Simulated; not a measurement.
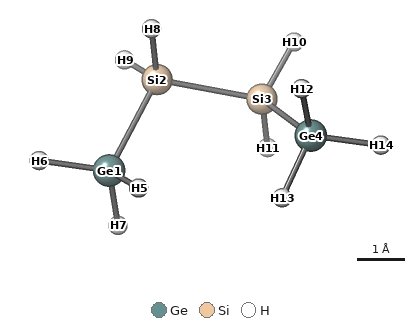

Figure 1. The input geometry (ball-and-stick view, seen at a tilt; atoms are numbered from 1 in the order of the input). Sticks mark near contacts.

# Molecular dynamics of Ge2Si2H10 (part 1 of 2)

Ge2Si2H10, SMILES [GeH3][SiH2][SiH2][GeH3], computed with RKS BLYP/def2-SVP.

The geometry comes from this level: PBE0-D4/def2-TZVP. Figures and captions count atoms from 1; the log counts them from 0 in places.

What the program printed:
```
Functional definition: BLYP
  name "BLYP"
  cite "Becke, Phys. Rev. A 38, 3098 (1988) doi:10.1103/PhysRevA.38.3098"
  cite "Lee, Yang & Parr, Phys. Rev. B 37, 785 (1988) doi:10.1103/PhysRevB.37.785"
  parameter beta = 0.0042
  parameter a = 0.04918
  parameter b = 0.132
  parameter c = 0.2533
  parameter d = 0.349
  exchange = b88_x(beta = beta)
  correlation = lyp_c(a = a, b = b, c = c, d = d)
1674 factors; their error is unknown
mean field evaluation 1: about -128934.6825 eV, gradient 3.5e1 eV
mean field evaluation 2: about -128935.8530 eV, gradient 3.5e1 eV
mean field evaluation 4: about -128937.0997 eV, gradient 8.0e-1 eV
mean field evaluation 8: about -128936.9720 eV, gradient 9.7e-2 eV
mean field -128936.97199042 eV, -4738.3463240294 hartree, gradient 2.5e-5 eV, S^2 0.000000; 0 other end points of the search recorded, 0 dependent functions left out
the calculation of the forces begins
reference -128936.97245077 eV, -4738.3463409468 hartree; 51, 51 occupied and 99, 99 virtual orbitals, 1674 factors
md step     0: t =     0.00 fs  T =  1500.0 K  F+E_penalty+E_count = -128936.97199042 eV  E_kin = 2.326680 eV  conserved = -128934.64531044 eV  (24 SCF iters)
these checks for a lower state are left out or cut short: starts, cluster_reference, orbital_swaps, neighbouring_geometries, increment
1674 factors; their error is unknown
mean field evaluation 16: about -128937.0683 eV, gradient 2.2e0 eV
mean field -128936.94580291 eV, -4738.3453616559 hartree, gradient 2.6e-5 eV, S^2 0.000000; 0 other end points of the search recorded, 0 dependent functions left out
[... from here on the field's lines of each further geometry are left out, up to the last ...]
md step     1: t =     0.50 fs  T =  1483.2 K  F+E_penalty+E_count = -128936.94580291 eV  E_kin = 2.300636 eV  conserved = -128934.64516736 eV  (26 SCF iters)
md step     2: t =     1.00 fs  T =  1432.9 K  F+E_penalty+E_count = -128936.86710581 eV  E_kin = 2.222629 eV  conserved = -128934.64447831 eV  (28 SCF iters)
md step     3: t =     1.50 fs  T =  1356.3 K  F+E_penalty+E_count = -128936.74710499 eV  E_kin = 2.103763 eV  conserved = -128934.64335095 eV  (28 SCF iters)
md step     4: t =     2.00 fs  T =  1264.7 K  F+E_penalty+E_count = -128936.60364655 eV  E_kin = 1.961648 eV  conserved = -128934.64202315 eV  (28 SCF iters)
md step     5: t =     2.50 fs  T =  1171.2 K  F+E_penalty+E_count = -128936.45747803 eV  E_kin = 1.816703 eV  conserved = -128934.64082980 eV  (28 SCF iters)
md step     6: t =     3.00 fs  T =  1087.7 K  F+E_penalty+E_count = -128936.32719816 eV  E_kin = 1.687224 eV  conserved = -128934.64007531 eV  (28 SCF iters)
md step     7: t =     3.50 fs  T =  1021.8 K  F+E_penalty+E_count = -128936.22463427 eV  E_kin = 1.584886 eV  conserved = -128934.63991509 eV  (28 SCF iters)
md step     8: t =     4.00 fs  T =   975.1 K  F+E_penalty+E_count = -128936.15250463 eV  E_kin = 1.512478 eV  conserved = -128934.64028091 eV  (28 SCF iters)
md step     9: t =     4.50 fs  T =   944.3 K  F+E_penalty+E_count = -128936.10533928 eV  E_kin = 1.464762 eV  conserved = -128934.64094101 eV  (28 SCF iters)
md step    10: t =     5.00 fs  T =   923.1 K  F+E_penalty+E_count = -128936.07291628 eV  E_kin = 1.431799 eV  conserved = -128934.64161392 eV  (28 SCF iters)
md step    11: t =     5.50 fs  T =   904.5 K  F+E_penalty+E_count = -128936.04445260 eV  E_kin = 1.403012 eV  conserved = -128934.64209604 eV  (28 SCF iters)
md step    12: t =     6.00 fs  T =   883.4 K  F+E_penalty+E_count = -128936.01178500 eV  E_kin = 1.370317 eV  conserved = -128934.64230469 eV  (28 SCF iters)
md step    13: t =     6.50 fs  T =   857.2 K  F+E_penalty+E_count = -128935.97077096 eV  E_kin = 1.329546 eV  conserved = -128934.64226764 eV  (29 SCF iters)
md step    14: t =     7.00 fs  T =   825.4 K  F+E_penalty+E_count = -128935.92105538 eV  E_kin = 1.280257 eV  conserved = -128934.64206686 eV  (30 SCF iters)
md step    15: t =     7.50 fs  T =   789.5 K  F+E_penalty+E_count = -128935.86491298 eV  E_kin = 1.224628 eV  conserved = -128934.64179921 eV  (30 SCF iters)
md step    16: t =     8.00 fs  T =   751.8 K  F+E_penalty+E_count = -128935.80583607 eV  E_kin = 1.166066 eV  conserved = -128934.64154610 eV  (30 SCF iters)
md step    17: t =     8.50 fs  T =   714.3 K  F+E_penalty+E_count = -128935.74733106 eV  E_kin = 1.108027 eV  conserved = -128934.64135834 eV  (26 SCF iters)
md step    18: t =     9.00 fs  T =   679.0 K  F+E_penalty+E_count = -128935.69212973 eV  E_kin = 1.053223 eV  conserved = -128934.64125425 eV  (30 SCF iters)
md step    19: t =     9.50 fs  T =   646.8 K  F+E_penalty+E_count = -128935.64185175 eV  E_kin = 1.003277 eV  conserved = -128934.64122957 eV  (29 SCF iters)
the calculation of the forces begins
reference -128935.59752405 eV, -4738.2958133218 hartree; 51, 51 occupied and 99, 99 virtual orbitals, 1674 factors
1674 factors; their error is unknown
mean field -128935.59705296 eV, -4738.2957960096 hartree, gradient 1.2e-5 eV, S^2 0.000000; 1 other end points of the search recorded, 0 dependent functions left out
the calculation of the forces begins
reference -128935.59752405 eV, -4738.2958133218 hartree; 51, 51 occupied and 99, 99 virtual orbitals, 1674 factors
md step    20: t =    10.00 fs  T =   618.1 K  F+E_penalty+E_count = -128935.59705296 eV  E_kin = 0.958768 eV  conserved = -128934.64126043 eV  (27 SCF iters)
```

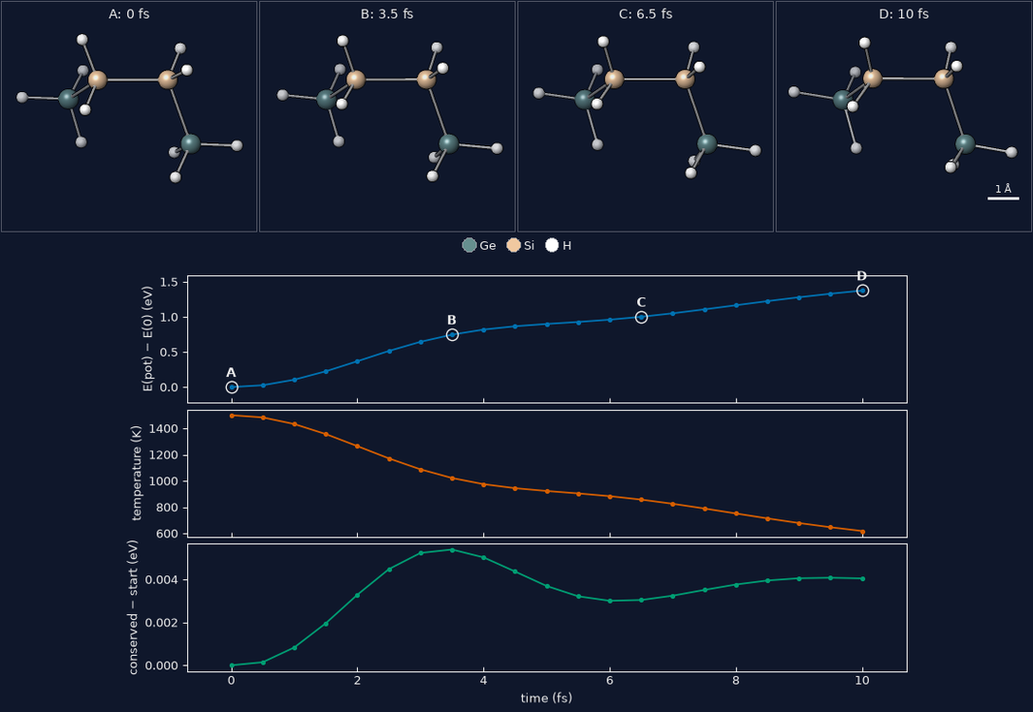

Figure 2. Frames of the molecular dynamics (ball-and-stick, seen at a tilt) above the curves, on which the letters mark them. The trajectory kept here has 21 frames over 10 fs. The temperature starts at 1500 K, ranges from 618 to 1500 K and averages 781 K over the second half. The potential energy ends 1.375 eV above its first value. The conserved quantity stays within 0.0054 eV. After an unweighted best fit of the last frame on the first, the root-mean-square displacement is 0.29 Å, and H9 has moved furthest (0.63 Å).

```
Total energy: -128935.59752405 eV, -4738.2958133218 hartree
Atom 0 at    -1.784756     0.739299     1.433604 Å, force    -0.810864    -1.773593     0.349337 eV/Å
Atom 1 at    -0.151567    -1.109346     1.255748 Å, force    -0.417399    -2.654744    -0.065793 eV/Å
Atom 2 at     1.653829    -0.482220    -0.140044 Å, force    -0.770568     0.612891     0.338861 eV/Å
Atom 3 at     0.737528     0.402420    -2.227438 Å, force     0.469399    -1.381878    -0.754875 eV/Å
Atom 4 at    -2.362084     0.593326    -0.124925 Å, force     0.322516     0.596161     1.389726 eV/Å
Atom 5 at    -2.863520     0.280773     2.596511 Å, force     0.503217     0.366726    -1.061789 eV/Å
Atom 6 at    -1.167560     2.019128     2.021034 Å, force     0.071294     0.404387    -0.400642 eV/Å
Atom 7 at    -0.957943    -2.501113     0.804849 Å, force     0.475047     1.776338    -0.178708 eV/Å
Atom 8 at     0.556028    -2.076315     2.278797 Å, force    -0.255465     1.287457     0.184433 eV/Å
Atom 9 at     2.520762    -1.708007    -0.161278 Å, force     0.219886     0.207796    -0.405197 eV/Å
Atom 10 at     2.231621     0.657367     0.643651 Å, force     0.390357    -0.074135     0.076776 eV/Å
Atom 11 at     0.179849    -1.047413    -2.661389 Å, force    -0.282953     0.790773    -0.072745 eV/Å
Atom 12 at    -0.244535     1.597464    -2.432189 Å, force    -0.111679    -0.248458     0.460267 eV/Å
Atom 13 at     1.785502     0.642095    -3.358990 Å, force     0.197211     0.090281     0.140348 eV/Å
Dipole moment:    -0.019929     0.308944     0.050697 e Å
```

Trajectory as extended XYZ (Å, eV, eV/Å), 21 frames, from step=0 to step=20:
```
14
Properties=species:S:1:pos:R:3:forces:R:3 step=0 time_fs=0.0 energy=-128936.97199 temperature=1500.0
Ge   -1.7554    0.7055    1.4466   -0.0570   0.0075   0.0436
Si   -0.1985   -1.0803    1.2159    0.0292  -0.0796   0.0463
Si    1.5828   -0.4032   -0.1342    0.0802  -0.0377   0.0390
Ge    0.7547    0.3673   -2.2286    0.0344   0.0166  -0.0610
H    -2.3522    1.0654    0.0755   -0.1259   0.0821  -0.2311
H    -2.9054    0.3229    2.3934   -0.2259  -0.0478   0.1743
H    -1.0554    1.9542    2.0092    0.1065   0.2440   0.1052
H    -0.8837   -2.2407    0.5813   -0.1156  -0.2096  -0.0964
H     0.2831   -1.5007    2.5614    0.0763  -0.0866   0.2341
H     2.5381   -1.5245   -0.3562    0.1789  -0.1870  -0.0347
H     2.3143    0.7081    0.5356    0.1402   0.1833   0.1155
H    -0.0968   -0.7238   -2.8995   -0.1605  -0.1869  -0.1458
H    -0.1300    1.6084   -2.0217   -0.1589   0.2253   0.0075
H     1.9046    0.7414   -3.1788    0.1981   0.0762  -0.1965
14
Properties=species:S:1:pos:R:3:forces:R:3 step=1 time_fs=0.5 energy=-128936.94580 temperature=1483.2
Ge   -1.7573    0.7072    1.4457    0.4144   0.0287   0.2877
Si   -0.1968   -1.0819    1.2172    0.2710   0.2526   0.2953
Si    1.5862   -0.4074   -0.1348    0.1019   0.0300   0.1109
Ge    0.7539    0.3694   -2.2282   -0.0857  -0.2128  -0.3343
H    -2.3427    1.0322    0.0851   -0.2663   0.1979  -0.5510
H    -2.8840    0.3262    2.3913   -0.4754  -0.1283   0.3587
H    -1.0575    1.9614    2.0188    0.0463   0.1423   0.0098
H    -0.8679   -2.2320    0.6145   -0.3826  -0.5849  -0.3876
H     0.2975   -1.5450    2.5453    0.0832   0.0101   0.2565
H     2.5368   -1.5399   -0.3424    0.1552  -0.1145  -0.0558
H     2.3090    0.7122    0.5443    0.1141   0.0900   0.0645
H    -0.0922   -0.7674   -2.8960    0.0462   0.1554   0.0296
H    -0.1392    1.6176   -2.0452   -0.1022   0.0967   0.0081
H     1.9054    0.7381   -3.1954    0.0797   0.0368  -0.0923
14
Properties=species:S:1:pos:R:3:forces:R:3 step=2 time_fs=1.0 energy=-128936.86711 temperature=1432.9
Ge   -1.7591    0.7089    1.4447    0.8742   0.0652   0.5304
Si   -0.1951   -1.0835    1.2184    0.5339   0.5943   0.5652
Si    1.5897   -0.4116   -0.1354    0.1301   0.0911   0.1844
Ge    0.7531    0.3714   -2.2278   -0.1782  -0.4141  -0.5851
H    -2.3338    0.9995    0.0933   -0.4037   0.2999  -0.8697
H    -2.8637    0.3291    2.3900   -0.7183  -0.2089   0.5441
H    -1.0595    1.9689    2.0284   -0.0135   0.0403  -0.0872
H    -0.8529   -2.2248    0.6467   -0.6604  -0.9804  -0.6759
H     0.3121   -1.5892    2.5298    0.0828   0.1174   0.2559
H     2.5358   -1.5555   -0.3288    0.1255  -0.0345  -0.0761
H     2.3039    0.7165    0.5531    0.0864  -0.0068   0.0107
H    -0.0875   -0.8105   -2.8925    0.2180   0.4720   0.1770
H    -0.1487    1.6270   -2.0686   -0.0403  -0.0349   0.0126
H     1.9064    0.7348   -3.2121   -0.0364  -0.0006   0.0136
14
Properties=species:S:1:pos:R:3:forces:R:3 step=3 time_fs=1.5 energy=-128936.74711 temperature=1356.3
Ge   -1.7610    0.7106    1.4438    1.2949   0.1127   0.7574
Si   -0.1934   -1.0851    1.2197    0.7969   0.9116   0.8321
Si    1.5932   -0.4157   -0.1361    0.1605   0.1446   0.2575
Ge    0.7523    0.3734   -2.2274   -0.2430  -0.5847  -0.8091
H    -2.3258    0.9675    0.0995   -0.5282   0.3825  -1.1624
H    -2.8451    0.3316    2.3901   -0.9395  -0.2841   0.7173
H    -1.0615    1.9765    2.0379   -0.0706  -0.0571  -0.1828
H    -0.8396   -2.2198    0.6774   -0.9281  -1.3617  -0.9409
H     0.3269   -1.6331    2.5149    0.0749   0.2345   0.2356
H     2.5352   -1.5713   -0.3154    0.0921   0.0498  -0.0959
H     2.2991    0.7209    0.5619    0.0592  -0.1030  -0.0434
H    -0.0823   -0.8526   -2.8886    0.3533   0.7539   0.2953
H    -0.1582    1.6364   -2.0920    0.0234  -0.1642   0.0218
H     1.9072    0.7315   -3.2289   -0.1457  -0.0346   0.1174
14
Properties=species:S:1:pos:R:3:forces:R:3 step=4 time_fs=2.0 energy=-128936.60365 temperature=1264.7
Ge   -1.7627    0.7123    1.4430    1.6482   0.1648   0.9537
Si   -0.1915   -1.0866    1.2210    1.0337   1.1620   1.0699
Si    1.5967   -0.4198   -0.1366    0.1890   0.1903   0.3281
Ge    0.7515    0.3754   -2.2270   -0.2831  -0.7263  -1.0048
H    -2.3192    0.9364    0.1029   -0.6290   0.4419  -1.4011
H    -2.8288    0.3333    2.3918   -1.1232  -0.3478   0.8627
H    -1.0637    1.9840    2.0469   -0.1229  -0.1461  -0.2745
H    -0.8285   -2.2182    0.7057   -1.1602  -1.6848  -1.1611
H     0.3419   -1.6765    2.5006    0.0600   0.3595   0.2005
H     2.5348   -1.5869   -0.3022    0.0572   0.1354  -0.1158
H     2.2944    0.7249    0.5707    0.0345  -0.1952  -0.0956
H    -0.0762   -0.8928   -2.8839    0.4541   0.9974   0.3860
H    -0.1678    1.6454   -2.1154    0.0860  -0.2870   0.0361
H     1.9078    0.7282   -3.2453   -0.2444  -0.0641   0.2160
14
Properties=species:S:1:pos:R:3:forces:R:3 step=5 time_fs=2.5 energy=-128936.45748 temperature=1171.2
Ge   -1.7645    0.7140    1.4421    1.9087   0.2135   1.1062
Si   -0.1896   -1.0880    1.2225    1.2174   1.3024   1.2551
Si    1.6002   -0.4239   -0.1372    0.2123   0.2287   0.3943
Ge    0.7506    0.3774   -2.2266   -0.3026  -0.8428  -1.1727
H    -2.3140    0.9063    0.1030   -0.6965   0.4774  -1.5597
H    -2.8151    0.3343    2.3956   -1.2546  -0.3942   0.9652
H    -1.0662    1.9911    2.0552   -0.1689  -0.2233  -0.3600
H    -0.8201   -2.2206    0.7313   -1.3308  -1.9039  -1.3181
H     0.3570   -1.7190    2.4868    0.0391   0.4893   0.1555
H     2.5346   -1.6022   -0.2893    0.0229   0.2192  -0.1358
H     2.2898    0.7286    0.5792    0.0139  -0.2804  -0.1438
H    -0.0690   -0.9307   -2.8784    0.5244   1.2025   0.4519
H    -0.1771    1.6537   -2.1387    0.1449  -0.3997   0.0553
H     1.9077    0.7247   -3.2613   -0.3301  -0.0886   0.3066
14
Properties=species:S:1:pos:R:3:forces:R:3 step=6 time_fs=3.0 energy=-128936.32720 temperature=1087.7
Ge   -1.7661    0.7157    1.4413    2.0585   0.2492   1.2063
Si   -0.1876   -1.0893    1.2240    1.3265   1.2993   1.3723
Si    1.6037   -0.4280   -0.1377    0.2276   0.2606   0.4545
Ge    0.7498    0.3794   -2.2264   -0.3057  -0.9395  -1.3138
H    -2.3105    0.8774    0.0993   -0.7242   0.4914  -1.6187
H    -2.8045    0.3343    2.4017   -1.3233  -0.4184   1.0121
H    -1.0691    1.9977    2.0627   -0.2075  -0.2867  -0.4374
H    -0.8150   -2.2275    0.7538   -1.4205  -1.9823  -1.4013
H     0.3722   -1.7604    2.4733    0.0133   0.6204   0.1056
H     2.5343   -1.6170   -0.2767   -0.0089   0.2984  -0.1561
H     2.2852    0.7315    0.5873   -0.0014  -0.3561  -0.1866
H    -0.0605   -0.9657   -2.8717    0.5686   1.3715   0.4967
H    -0.1860    1.6610   -2.1618    0.1980  -0.4998   0.0789
H     1.9068    0.7210   -3.2765   -0.4010  -0.1079   0.3875
14
Properties=species:S:1:pos:R:3:forces:R:3 step=7 time_fs=3.5 energy=-128936.22463 temperature=1021.8
Ge   -1.7677    0.7174    1.4405    2.0910   0.2622   1.2519
Si   -0.1855   -1.0905    1.2257    1.3509   1.1389   1.4173
Si    1.6072   -0.4321   -0.1382    0.2329   0.2872   0.5072
Ge    0.7490    0.3813   -2.2261   -0.2961  -1.0216  -1.4295
H    -2.3087    0.8497    0.0917   -0.7102   0.4893  -1.5701
H    -2.7970    0.3332    2.4103   -1.3245  -0.4177   0.9961
H    -1.0725    2.0036    2.0691   -0.2381  -0.3347  -0.5053
H    -0.8132   -2.2392    0.7729   -1.4207  -1.9033  -1.4108
H     0.3875   -1.8002    2.4601   -0.0162   0.7494   0.0551
H     2.5341   -1.6310   -0.2645   -0.0366   0.3706  -0.1767
H     2.2807    0.7336    0.5950   -0.0108  -0.4205  -0.2226
H    -0.0508   -0.9973   -2.8639    0.5911   1.5075   0.5237
H    -0.1945    1.6671   -2.1848    0.2436  -0.5855   0.1063
H     1.9050    0.7170   -3.2907   -0.4563  -0.1218   0.4573
```

Cost: the run behind this (14 atoms in its input) took 47 s of wall time on 4 threads of Arm Neoverse V2. Launch command: `dft run in.yaml --threads 4 --pin off --events-out ev --progress --plain --max-ram 11315MiB`. The host was shared with other jobs. The program was a development build.
